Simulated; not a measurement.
# EuSnP: which moments are parallel?

EuSnP, tetragonal, space group P4/nmm (No. 129). Collinear spins, PBEsol+U. Red arrows stand for moments up, blue ones for moments down; the arrows' direction in space is only a way to draw them. Other atoms are drawn small. Thin lines mark a cell that repeats in the calculation.

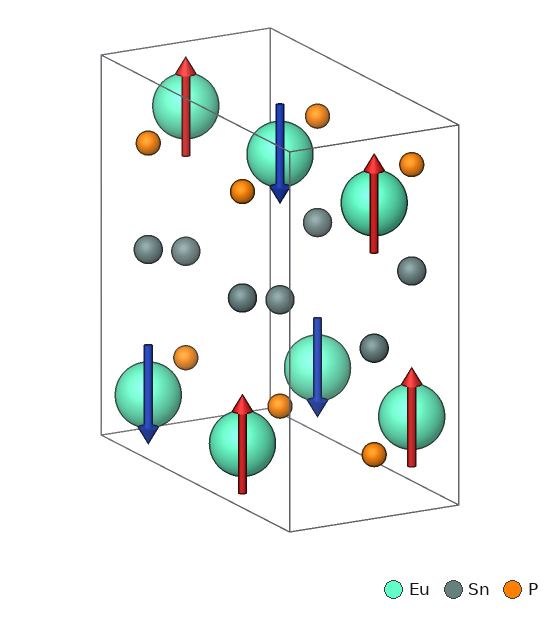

The Eu atoms carry 6.85 μB each, as the program attributes them to the atoms. Counted once each, as many moments point up as down, so the order is antiferromagnetic; the picture shows some atoms more than once. Seen from any one Eu atom, of the 4 Eu at 4.24 Å, 2 are parallel and 2 antiparallel; of the 4 Eu at 4.28 Å, 2 are parallel and 2 antiparallel; all four Eu at 6.05 Å are antiparallel. One run doesn't tell whether another order has a lower energy.

Run time: 4.9 min on 8 threads of Intel Xeon at 2.70GHz, shared host (SCF, PBEsol+U, spin-polarised, EuSnP, 12 atoms, k-mesh 10×5×6, cutoff 420 eV).
